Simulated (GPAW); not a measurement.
# A GW chain in GPAW: TlBr (Fm-3m)

Wanted: ground state, empty states, screening and self-energy for TlBr (Fm-3m).

Main program and level: GPAW 26.7.0; LDA and many-body steps on it, plane waves.

### 1. The starting structure

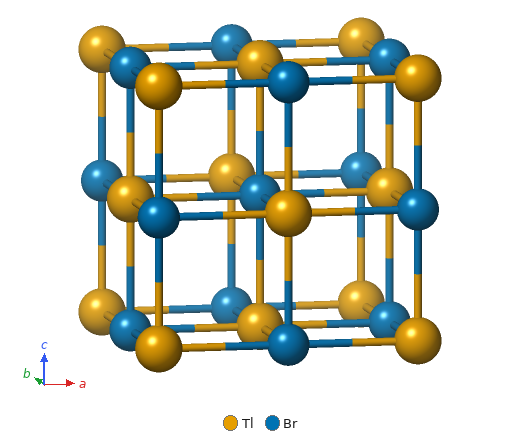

The cell as given, slightly off an axis (thallium orange, bromine blue). This picture shows the conventional cell, with its axes. Some periodic images of atoms are drawn too.

As a file:

```cif
data_structure
_symmetry_space_group_name_H-M 'P 1'
_symmetry_Int_Tables_number 1
_cell_length_a 4.7264
_cell_length_b 4.7264
_cell_length_c 4.7264
_cell_angle_alpha 60.000
_cell_angle_beta 60.000
_cell_angle_gamma 60.000
_cell_volume 74.66
loop_
_atom_site_label
_atom_site_type_symbol
_atom_site_fract_x
_atom_site_fract_y
_atom_site_fract_z
_atom_site_occupancy
Tl1 Tl 0.00000 0.00000 0.00000 1
Br2 Br 0.50000 0.50000 0.50000 1
```

The cell and positions are those that the Materials Project relaxed with its own functionals (PBE, PBE+U or r2SCAN), kept fixed. This is not the form that TlBr usually takes at ambient conditions. Spin-orbit coupling is left out unless a step names it.

### 2. Ground state

This step: GPAW 26.7.0; DFT, LDA, plane waves, PAW.

The ground-state density comes first.

run.py

```python
import json
import numpy as np
from gpaw.mpi import world
from ase import Atoms
from gpaw import GPAW, PW, FermiDirac

atoms = Atoms(['Tl', 'Br'],
    cell=[[0.0000000000, 3.3420417635, 3.3420417635],
      [3.3420417635, 0.0000000000, 3.3420417635],
      [3.3420417635, 3.3420417635, 0.0000000000]],
    scaled_positions=[[0.0000000000, 0.0000000000, 0.0000000000],
      [0.5000000000, 0.5000000000, 0.5000000000]],
    pbc=(True, True, True))
calc = GPAW(mode=PW(450),
    xc='LDA',
    kpts={'size': (6, 6, 6), 'gamma': True},
    occupations=FermiDirac(0.001),
    nbands=-7,
    convergence={'density': 1e-6, 'bands': -3},
    maxiter=100,
    txt='gs.txt')
atoms.calc = calc
res = {'energy': atoms.get_potential_energy()}
kpts = calc.get_ibz_k_points()
res['kpts'] = kpts
res['eigenvalues'] = [calc.get_eigenvalues(kpt=k) for k in range(len(kpts))]
res['n_electrons'] = calc.get_number_of_electrons()
calc.write('gs.gpw')

if world.rank == 0:
    with open('result.json', 'w') as f:
        json.dump(res, f, default=lambda x: x.tolist())
```

Command:

```bash
mpirun -n 4 gpaw python run.py
```

Numbers of over 12 decimals in the logs are rounded to 6 here.

Output:

```text
__  _  _
 | _ |_)|_||  |
 |__||  | ||/\| - 26.7.0

Input parameters:
  mode=PW(ecut=450.000000),
  convergence={'density': 1e-06, 'bands': -3},
  kpts=MonkhorstPack(size=(6, 6, 6), gamma=True),
  maxiter=100,
  nbands=-7,
  occupations=Occupations(name='fermi-dirac', width=0.001, fixmagmom=False),
  xc=XC(name='LDA')
  [... matrices ...]
Diagonalizing LCAO Hamiltonian
Converting LCAO to pw mode

                  Br

       Tl

Atoms  # Å, Bohr magnetons
|   | symbol |        x |        y |        z |    initial magnetic moments |
| 0 |     Tl | 0.000000 | 0.000000 | 0.000000 | ( 0.0000,  0.0000,  0.0000) |
| 1 |     Br | 3.342042 | 3.342042 | 3.342042 | ( 0.0000,  0.0000,  0.0000) |

Unit cell  # Å
| periodic |        x |        y |        z |  lengths |    angles |
|      yes | 0.000000 | 3.342042 | 3.342042 | 4.726361 | 60.000000 |
|      yes | 3.342042 | 0.000000 | 3.342042 | 4.726361 | 60.000000 |
|      yes | 3.342042 | 3.342042 | 0.000000 | 4.726361 | 60.000000 |

Number of symmetries: 48
Symmetry operations  # r_c * U_cc + t_c -> r_c
|    | kind |            matrix            |
|  0 |  σ   |  1, 0, 0,  1, 0,-1,  1,-1, 0 |
|  1 |  C2  |  1, 0, 0,  1,-1, 0,  1, 0,-1 |
|  2 |  E   |  1, 0, 0,  0, 1, 0,  0, 0, 1 |
|  3 |  σ   |  1, 0, 0,  0, 0, 1,  0, 1, 0 |
|  4 |  C4  |  1, 0,-1,  1, 0, 0,  1,-1, 0 |
|  5 |  S6  |  1, 0,-1,  1,-1, 0,  1, 0, 0 |
|  6 |  σ   |  1, 0,-1,  0, 1,-1,  0, 0,-1 |
|  7 |  C3  |  1, 0,-1,  0, 0,-1,  0, 1,-1 |
|  8 |  S6  |  1,-1, 0,  1, 0, 0,  1, 0,-1 |
|  9 |  C4  |  1,-1, 0,  1, 0,-1,  1, 0, 0 |
| 10 |  C3  |  1,-1, 0,  0,-1, 1,  0,-1, 0 |
| 11 |  σ   |  1,-1, 0,  0,-1, 0,  0,-1, 1 |
| 12 |  σ   |  0, 1, 0,  1, 0, 0,  0, 0, 1 |
| 13 |  C4  |  0, 1, 0,  0, 1,-1, -1, 1, 0 |
| 14 |  C3  |  0, 1, 0,  0, 0, 1,  1, 0, 0 |
| 15 |  S6  |  0, 1, 0, -1, 1, 0,  0, 1,-1 |
| 16 |  C2  |  0, 1,-1,  1, 0,-1,  0, 0,-1 |
| 17 |  σ   |  0, 1,-1,  0, 1, 0, -1, 1, 0 |
| 18 |  S4  |  0, 1,-1,  0, 0,-1,  1, 0,-1 |
| 19 |  C4  |  0, 1,-1, -1, 1, 0,  0, 1, 0 |
| 20 |  C3  |  0, 0, 1,  1, 0, 0,  0, 1, 0 |
| 21 |  σ   |  0, 0, 1,  0, 1, 0,  1, 0, 0 |
| 22 |  S6  |  0, 0, 1,  0,-1, 1, -1, 0, 1 |
| 23 |  C4  |  0, 0, 1, -1, 0, 1,  0,-1, 1 |
| 24 |  S4  |  0, 0,-1,  1, 0,-1,  0, 1,-1 |
| 25 |  C3  |  0, 0,-1,  0, 1,-1,  1, 0,-1 |
| 26 |  C2  |  0, 0,-1,  0,-1, 0, -1, 0, 0 |
| 27 |  S6  |  0, 0,-1, -1, 0, 0,  0,-1, 0 |
| 28 |  S4  |  0,-1, 1,  1,-1, 0,  0,-1, 0 |
| 29 |  C4  |  0,-1, 1,  0, 0, 1, -1, 0, 1 |
| 30 |  C2  |  0,-1, 1,  0,-1, 0,  1,-1, 0 |
| 31 |  σ   |  0,-1, 1, -1, 0, 1,  0, 0, 1 |
| 32 |  C3  |  0,-1, 0,  1,-1, 0,  0,-1, 1 |
| 33 |  S6  |  0,-1, 0,  0, 0,-1, -1, 0, 0 |
| 34 |  S4  |  0,-1, 0,  0,-1, 1,  1,-1, 0 |
| 35 |  C2  |  0,-1, 0, -1, 0, 0,  0, 0,-1 |
| 36 |  C2  | -1, 1, 0,  0, 1, 0,  0, 1,-1 |
| 37 |  S6  | -1, 1, 0,  0, 1,-1,  0, 1, 0 |
| 38 |  S4  | -1, 1, 0, -1, 0, 1, -1, 0, 0 |
| 39 |  C3  | -1, 1, 0, -1, 0, 0, -1, 0, 1 |
| 40 |  S6  | -1, 0, 1,  0, 0, 1,  0,-1, 1 |
| 41 |  C2  | -1, 0, 1,  0,-1, 1,  0, 0, 1 |
| 42 |  C3  | -1, 0, 1, -1, 1, 0, -1, 0, 0 |
| 43 |  S4  | -1, 0, 1, -1, 0, 0, -1, 1, 0 |
| 44 |  C2  | -1, 0, 0,  0, 0,-1,  0,-1, 0 |
| 45 |  i   | -1, 0, 0,  0,-1, 0,  0, 0,-1 |
| 46 |  σ   | -1, 0, 0, -1, 1, 0, -1, 0, 1 |
| 47 |  C2  | -1, 0, 0, -1, 0, 1, -1, 1, 0 |

BZ-sampling:
  Number of BZ points: 216
  Number of IBZ points: 16

  Monkhorst-Pack size: [6, 6, 6]
  Monkhorst-Pack shift: [0.083333, 0.083333, 0.083333]

K-points  # in reciprocal-cell coordinates
|     |                                coordinates |     weight |
|   0 | (  0.00000000,   0.00000000,   0.00000000) | 0.00462963 |
|   1 | (  0.16666667,   0.16666667,   0.00000000) | 0.02777778 |
|   2 | (  0.16666667,   0.16666667,   0.16666667) | 0.03703704 |
|   3 | (  0.33333333,   0.16666667,   0.16666667) | 0.05555556 |
|   4 | (  0.33333333,   0.33333333,  -0.33333333) | 0.05555556 |
|   5 | (  0.33333333,   0.33333333,   0.00000000) | 0.02777778 |
|   6 | (  0.33333333,   0.33333333,   0.16666667) | 0.11111111 |
|   7 | (  0.33333333,   0.33333333,   0.33333333) | 0.03703704 |
|   8 | (  0.50000000,   0.33333333,  -0.33333333) | 0.11111111 |
|   9 | (  0.50000000,   0.33333333,  -0.16666667) | 0.05555556 |
| ... |                                            |            |
|  15 | (  0.50000000,   0.50000000,   0.50000000) | 0.01851852 |

Plane wave coefficients: 1639
Cutoff: 450.000000 eV

Spin-components: 1 (collinear spins)
Bands:           17
Projectors:      11
Spin-degeneracy: 2
Datatype:        complex128

  Storage: CPU
  Wave functions: 7_132_928 bytes (1_783_232 per core)
  Projectors: 9_230_848 bytes (2_307_712 per core)
  [... matrices ...]
Parallelization:
  kpt:    4
  domain: 1
  band:   1

Density:
  Valence electrons: 20.0
  Components: 1
  Grid points: [24 24 24]
  Charge: 0.0  # |e|

Potential:
  Grid points: [24 24 24]

species:
  Tl:
    name:    Thallium
    Z:       81.0
    valence: 13
    core:    68
    charge:  0.0  # [|e|]
    compensation charges:
      type: gauss
      rc: 0.38  # [Å]
      lmax: 2
    cutoffs:
      filter: 2.11  # [Å]
      core: 2.55  # [Å]
    projectors
    | kind |    occ | energy [eV] | rcut [Å] |
    |   6s |  2.000 |      -9.777 |    1.212 |
    |   6p |  1.000 |      -2.584 |    1.270 |
    |   5d | 10.000 |     -15.654 |    1.191 |
    |    s |        |      17.435 |    1.212 |
    |    p |        |      24.627 |    1.270 |
    |    d |        |      11.557 |    1.191 |

    Using partial waves for Tl as LCAO basis

  Br:
    name:    Bromine
    Z:       35.0
    valence: 7
    core:    28
    charge:  0.0  # [|e|]
    compensation charges:
      type: gauss
      rc: 0.35  # [Å]
      lmax: 2
    cutoffs:
      filter: 1.98  # [Å]
      core: 2.38  # [Å]
    projectors
    | kind |    occ | energy [eV] | rcut [Å] |
    |   4s |  2.000 |     -20.306 |    1.111 |
    |   4p |  5.000 |      -8.003 |    1.111 |
    |    s |        |       6.906 |    1.111 |
    |    p |        |      19.208 |    1.111 |
    |    d |        |       0.000 |    1.111 |

    Using partial waves for Br as LCAO basis

Reference energy: -620560.381906  # eV

eigensolver:
  PPCG
  Converge bands: -3
  niter=2

density mixing:
  MSR1-Mixer
  Pratt-step length: 0.05
  Maximum mixing coefficient: 0.75
  Old densities: 10
  SVD Regularization: 0.005
  Good broyden scale: 1.0
  Trust region scale: 1.0
  Backstep threshold: 4.0
  History deletion threshold: 6.0
  Fourier metric: weight=20.0, sigma=0.015

occupation numbers:
  Fermi-Dirac:
    width: 0.0010  # eV

poisson solver:
  ecut: 3600.000000  # eV

xc functional:
  name: None

Initialization done in: 1.183 s

convergence criteria:
- Maximum integral of absolute [dens]ity change: 1e-06 electrons / valence electron
- Maximum [total energy] change in last 3 cyles: 0.0005 eV / valence electron
- Maximum integral of absolute [eigenst]ate change: 4e-08 eV^2 / valence electron
maximum number of iterations: 100

SCF iterations
|iter     |     time |      energy | eigst |  dens |
|iter:   1|  |   -6.867941 | +1.36 |       |
|iter:   2|  |   -6.827184 | +0.29 | -1.38 |
|iter:   3|  |   -6.679364 | -0.98 | -1.42 |
|iter:   4|  |   -6.677947 | -3.01 | -1.98 |
|iter:   5|  |   -6.677890c| -4.52 | -2.42 |
|iter:   6|  |   -6.677896c| -5.93 | -3.34 |
|iter:   7|  |   -6.677897c| -6.97 | -3.82 |
|iter:   8|  |   -6.677897c| -7.52c| -4.79 |
|iter:   9|  |   -6.677897c| -8.12c| -5.50 |
|iter:  10|  |   -6.677897c| -8.51c| -6.29c|

Converged in 10 steps
SCF loop duration: 2.270 s (0.227 s/step)
Energy contributions relative to reference atoms: (reference = -620560.381906)
  [... matrices ...]
Energy contributions:
  Kinetic:           7.771659
  Coulomb:          -9.125468
  Zero:              0.055007
  External:          0.000000
  Xc:               -5.379096
  Entropy:          -0.000000
  Spinorbit:         0.000000
  ----------------------------
  Free energy:      -6.677897
  Extrapolated:     -6.677897

dipole moment: (-27.791766, -27.791766, -27.791766)  # |e|*Ang

Fermi level: 2.541
Eigenvalues  # (at kpt = [0.000, 0.000, 0.000])
| band index |      eig [eV] | occ [0-2] |
|          0 |       -12.189 |     2.000 |
|        ... |               |           |
|          2 |        -8.303 |     2.000 |
|          3 |        -8.303 |     2.000 |
|          4 |        -8.303 |     2.000 |
|          5 |        -8.303 |     2.000 |
|          6 |        -2.668 |     2.000 |
|          7 |         0.030 |     2.000 |
|          8 |         0.030 |     2.000 |
|          9 |         0.030 |     2.000 |
|         10 |         7.614 |     0.000 |
|         11 |         7.614 |     0.000 |
|         12 |         7.614 |     0.000 |
|         13 |         9.612 |     0.000 |
|         14 |         9.612 |     0.000 |
|         15 |         9.612 |     0.000 |
|         16 |        10.011 |     0.000 |

Gap: 1.916 eV
Transition (v -> c):
  (s=0, k=15, n=9, [0.50, 0.50, 0.50]) -> (s=0, k=15, n=10, [0.50, 0.50, 0.50])
No difference between direct/indirect transitions
# Writing to gs.gpw (mode='')
  [... matrices ...]
```

Elapsed: 5.3 s, on 4 MPI ranks of Arm Neoverse V1, shared host; peak memory 0.6 GiB.

Numbers from this step:

```yaml
total_energy: -6.678 eV
gap: 1.916 eV
k_of_the_valence_top: 0.5, 0.5, 0.5
k_of_the_conduction_bottom: 0.5, 0.5, 0.5
least_direct_gap: 1.916 eV
```

The gap is direct, at (0.500, 0.500, 0.500).

### 3. Empty states on the mesh, 4×4×4 mesh, 131 bands

The sums over transitions need many empty states on a uniform mesh; this step solves for them.

run.py

```python
import json
import numpy as np
from gpaw.mpi import world
from gpaw import GPAW

calc = GPAW('gs.gpw').fixed_density(kpts={'size': (4, 4, 4), 'gamma': True},
    parallel={'domain': 1, 'band': 1},
    txt='nscf.txt')
calc.diagonalize_full_hamiltonian(nbands=131)
calc.write('full.gpw', mode='all')
res = {}
kpts = calc.get_ibz_k_points()
res['kpts'] = kpts
res['eigenvalues'] = [calc.get_eigenvalues(kpt=k) for k in range(len(kpts))]
res['n_electrons'] = calc.get_number_of_electrons()

if world.rank == 0:
    with open('result.json', 'w') as f:
        json.dump(res, f, default=lambda x: x.tolist())
```

Command:

```bash
mpirun -n 4 gpaw python run.py
```

Output:

```text
Diagonalizing LCAO Hamiltonian
Converting LCAO to pw mode
convergence criteria:
- Maximum integral of absolute [eigenst]ate change: 4e-08 eV^2 / valence electron
maximum number of iterations: 100

SCF iterations
|iter     |     time |      energy | eigst |  dens |
|iter:   1|  |             | +1.05 |       |
|iter:   2|  |             | +0.39 |       |
|iter:   3|  |             | -0.26 |       |
[...]
|iter:   7|  |             | -6.07 |       |
|iter:   8|  |             | -6.97 |       |
|iter:   9|  |             | -7.85c|       |
SCF steps: 9
  __  _  _
 | _ |_)|_||  |
 |__||  | ||/\| - 26.7.0

Input parameters:
  mode=PW(ecut=450.000000),
  convergence={'density': 1e-06, 'bands': -3},
  gpts=array([24, 24, 24]),
  kpts=MonkhorstPack(size=(4, 4, 4), gamma=True),
  maxiter=100,
  nbands=17,
  occupations=Occupations(name='fermi-dirac', width=0.001, fixmagmom=False),
  parallel={'domain': 1, 'band': 1},
  xc=XC(name='LDA')
Matrix size: 1639x1639
# Writing to full.gpw (mode='all')
  [... matrices ...]

timing:  # [seconds]
  Total: 9.044  # ━━━━━━━━━━━━━━━━━━━━━━━━━━━━━━━━━━━━━━━━━━━━━━━━━━━━━━━━━━━
```

Wall time 13 s (4 MPI ranks); peak memory 1.4 GiB.

Numbers from this step:

| Item | Value |
| --- | --- |
| gap | 1.916 eV |
| k of the valence top | 0.5, 0.5, 0.5 |
| k of the conduction bottom | 0.5, 0.5, 0.5 |
| least direct gap | 1.916 eV |
| k points computed | 8 |
| lowest point of the top converged band, above the valence top | 72.3754 eV |

On this mesh the gap is 1.916 eV.

### 4. Screening and self-energy, 4×4×4 mesh, 121 bands, screening to 80 eV

Now the one-shot GW correction: screening in the RPA, then the self-energy of the levels asked for.

This step: G0W0 on LDA, plane waves, PAW.

run.py

```python
import json
import numpy as np
from gpaw.mpi import world
from gpaw.response.g0w0 import G0W0

gw = G0W0('full.gpw',
    filename='gw',
    kpts=[0, 7],
    bands=(8, 12),
    ecut=80,
    nbands=121,
    integrate_gamma='WS',
    ppa=True)
gw.calculate()
res = {mode: {k: v for k, v in r.items() if k != 'sigma_eskwn'}
       for mode, r in gw.all_results.items()}

if world.rank == 0:
    with open('result.json', 'w') as f:
        json.dump(res, f, default=lambda x: x.tolist())
```

Command:

```bash
mpirun -n 4 gpaw python run.py
```

Output:

```text
Using integrator: PointIntegrator
FrequencyGridDescriptor(from 0.000+0.000j to 0.000+27.211j eV, 2 points)
Nonperiodic BCs:  [False False False]
Using integrator: PointIntegrator
FrequencyGridDescriptor(from 0.000+0.000j to 0.000+27.211j eV, 2 points)
Nonperiodic BCs:  [False False False]
  ___  _ _ _
 |   || | | |
 | | || | | |
 |__ ||_____|
 |___|

BZ k-points: Symmetries present (total): 48

  [... matrices ...]
64 k-points: 4 x 4 x 4 Monkhorst-Pack grid + [1/8,1/8,1/8]
8 k-points in the irreducible part of the Brillouin zone
       k-points in crystal coordinates                weights
   0:     0.00000000    0.00000000    0.00000000          1/64
   1:     0.25000000    0.25000000    0.00000000          6/64
   2:     0.25000000    0.25000000    0.25000000          8/64
   3:     0.50000000    0.25000000   -0.25000000          6/64
   4:     0.50000000    0.25000000    0.25000000         12/64
   5:     0.50000000    0.50000000    0.00000000          3/64
   6:     0.50000000    0.50000000    0.25000000         24/64
   7:     0.50000000    0.50000000    0.50000000          4/64

Distributing spins, k-points and bands (1 x 2 x 4) over 4 processes
Number of blocks: 1

Quasi particle states:
k-points (IBZ indices): [0, 7]
Band range: (8, 12)
  [... matrices ...]
Computational parameters:
Plane wave cut-off: 80 eV
Number of bands: 121
Coulomb cutoff: None
Broadening: 0.1 eV

fxc modes: GW
Kernel: RPA
Using Godby-Needs plasmon-pole approximation:
  Fitting energy: i*E0, E0 = 1.000 Hartree
Summing all q:

Calculating screened Coulomb potential
No Coulomb truncation
FrequencyGridDescriptor(from 0.000+0.000j to 0.000+27.211j eV, 2 points)
Removing empty qpoint cache files...

Calculating chi0 body with:
    Ground state adapter containing:
    Number of spins: 1
    Number of kpoints: 64
    Number of irreducible kpoints: 8
    Number of completely occupied states: 10
    Number of partially occupied states: 10
    Occupied states memory: 2.109375 M / cpu

    Linear response parametrization:
    q_c: [0.0, 0.0, 0.0]
    Number of frequency points: 2
    Planewave cutoff: 80.0
    Number of bands: 121
    Number of planewaves: 113
    Broadening (eta): 1e-06
    comm.size: 4
    kncomm.size: 4
    blockcomm.size: 1

    Memory estimate of potentially large arrays:
        chi0_wGG: 0.389679 M / cpu
Integrating chi0 body.

Symmetries of q_c:
    Direct symmetries (Uq -> q): 48
    Indirect symmetries (TUq -> q): 0
In total 48 allowed symmetries.

  [... matrices ...]
8 groups of equivalent kpoints. 87.5% reduction.

Integral kind: response function
Integrating chi0 head and wings.

Symmetries of q_c:
    Direct symmetries (Uq -> q): 48
    Indirect symmetries (TUq -> q): 0
In total 48 allowed symmetries.

  [... matrices ...]
8 groups of equivalent kpoints. 87.5% reduction.

Integral kind: response function wings

Calculating chi0 body with:
    Ground state adapter containing:
    Number of spins: 1
    Number of kpoints: 64
    Number of irreducible kpoints: 8
    Number of completely occupied states: 10
    Number of partially occupied states: 10
    Occupied states memory: 2.109375 M / cpu

    Linear response parametrization:
[... the further q-points ...]

Results:
f:      Occupation numbers
eps:     KS-eigenvalues [eV]
vxc:     KS vxc [eV]
exx:     Exact exchange [eV]
sigma:   Self-energies [eV]
dsigma:  Self-energy derivatives
Z:       Renormalization factors
qp:      QP-energies [eV]

k-point 0 (0): (0.000, 0.000, 0.000)                GW
band       f     eps     vxc     exx   sigma  dsigma       Z      qp
                                                                   GW
   8   1.000   0.030 -15.401 -18.894   2.607  -0.282   0.780  -0.661
   9   1.000   0.030 -15.401 -18.894   2.607  -0.282   0.780  -0.661
  10   0.000   7.614 -12.300  -7.053  -3.787  -0.247   0.802   8.785
  11   0.000   7.614 -12.300  -7.053  -3.787  -0.247   0.802   8.785

k-point 1 (7): (0.500, 0.500, 0.500)                GW
band       f     eps     vxc     exx   sigma  dsigma       Z      qp
                                                                   GW
   8   1.000   0.193 -16.008 -19.455   2.569  -0.278   0.783  -0.494
   9   1.000   1.627 -17.056 -18.940   1.390  -0.248   0.801   1.231
  10   0.000   3.543  -9.587  -5.773  -3.000  -0.204   0.831   4.218
  11   0.000   5.588 -10.707  -6.330  -3.263  -0.213   0.825   6.507
```

Run time: 32 s. Hardware: 4 MPI ranks; peak memory 1.2 GiB.

Numbers from this step:

- G0W0 gap on the points computed: 2.988 eV
- least direct G0W0 gap on the computed points: 2.988 eV
- Z at the valence top: 0.8013
- Z at the conduction bottom: 0.8308
- starting gap on the mesh: 1.916 eV
- k of the valence top: 0.5, 0.5, 0.5
- k of the conduction bottom: 0.5, 0.5, 0.5

The gap on the mesh goes from 1.92 eV to 2.99 eV, a correction of +1.07 eV.

Limits: finite bands, cutoff and mesh; no spin-orbit coupling. v1 is the top filled band, c1 the lowest empty one. Levels before and after the correction, in eV, zero at the valence-band top of each column:

```
           conduction bottom  valence top
Kohn-Sham               1.92         0.00
     G0W0               2.99         0.00
```

```
                      level  energy (eV)
Kohn-Sham  (0.5 0.5 0.5) v2       -1.433
Kohn-Sham  (0.5 0.5 0.5) v1        0.000
Kohn-Sham  (0.5 0.5 0.5) c1        1.916
Kohn-Sham  (0.5 0.5 0.5) c2        3.962
     G0W0  (0.5 0.5 0.5) v2       -1.725
     G0W0  (0.5 0.5 0.5) v1        0.000
     G0W0  (0.5 0.5 0.5) c1        2.988
     G0W0  (0.5 0.5 0.5) c2        5.276
```

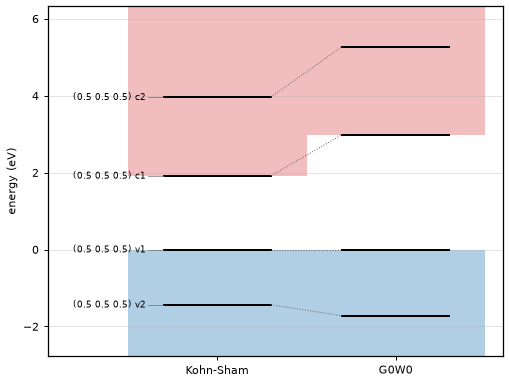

Levels before and after the correction. Shaded: valence and conduction bands.

### 5. Where the time went

Times are wall times on 4 MPI ranks of Arm Neoverse V1, shared host, good to a factor of about two.

```
                     step   time  share  memory (GiB)
             ground state  5.3 s   11 %           0.6
 empty states on the mesh   13 s   26 %           1.4
screening and self-energy   32 s   63 %           1.2
```

### 6. What came out

| Quantity | Value |
| --- | --- |
| LDA gap | 1.92 eV, direct |
| G0W0 gap on the mesh | 2.99 eV |
| GW settings | 4×4×4 mesh, 121 bands, screening to 80 eV, Godby-Needs plasmon pole |
| known limits | not at the basis limit; no spin-orbit coupling |

What this shows: G0W0 moves the gap on the mesh from 1.92 eV to 2.99 eV (+1.07 eV), with Z of 0.80 and 0.83 at the edges. Only 2 of the mesh's irreducible points were corrected, so a valley elsewhere could overtake. The dearest step here is «screening and self-energy». Bands and cutoff are finite, so the gap is not at the basis limit. The miss can reach some tenths of an eV and take either sign; the mesh is an error of its own. These stock PAW sets were not made for GW; the filled d or f shell of Br lies in the frozen core, which bears on start and correction. In the G0W0 run levels were corrected at 2 k points alone, so a gap called «on the mesh» is the least over those, and an edge elsewhere would be missed. Where an edge is built on 6p states of lead, bismuth or thallium, scalar-relativistic gaps usually stand too wide, by a few tenths to over one eV. The many-body steps are scalar-relativistic: spin-orbit coupling is not in them.

[Paths, hosts, dates, memory and timing lines, banners, echoed tables and standing remarks are left out of the program output.]

[Logs are printed without paths, hosts, clocks, repeated set-up lines and the standing remarks that a program may print on its own settings, such as how far it seeks lower states.]

[Runs of the session that timed out or met a known fault of the program may be left out.]

[Hosts, paths, dates, database ids (printed as entryN), source tags and the programs' standing remarks are cut or masked in the printed files.]
